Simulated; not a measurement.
# The band structure of CrSe₂ by spin

A single layer of CrSe₂ with a hexagonal cell, 2.9 Å from its lowest to its highest nuclei, with a = 3.528 Å in the plane. Computed with r²SCAN (a plane-wave cutoff of 500 eV and 18 × 18 × 1 k-points). The cell of 3 atoms carries a moment of 2.22 μB. Zero is the Fermi level, the same for both spins.

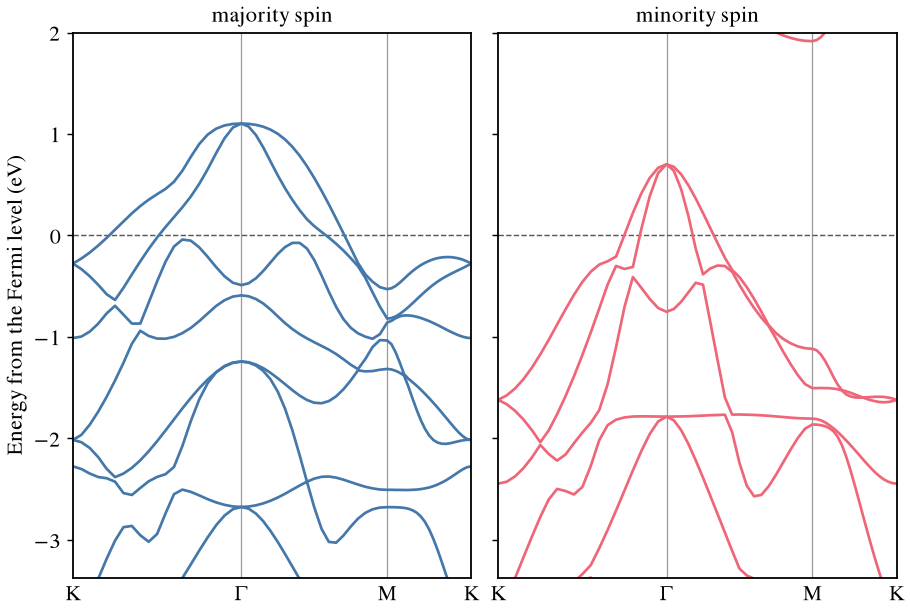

Two majority bands cross the Fermi level. Two minority bands cross the Fermi level. The bands are those of this one magnetic state; whether another order of the moments lies lower isn't tested here. The run leaves out spin–orbit coupling, which splits some of these bands by up to a few tenths of an eV.

Cost of the run (SCF, bands and DOS, r2SCAN, spin-polarised, CrSe2, 3 atoms, k-mesh 18×18×1, cutoff 500 eV): 38 s of wall time on 4 threads of Arm Neoverse V1, shared host.
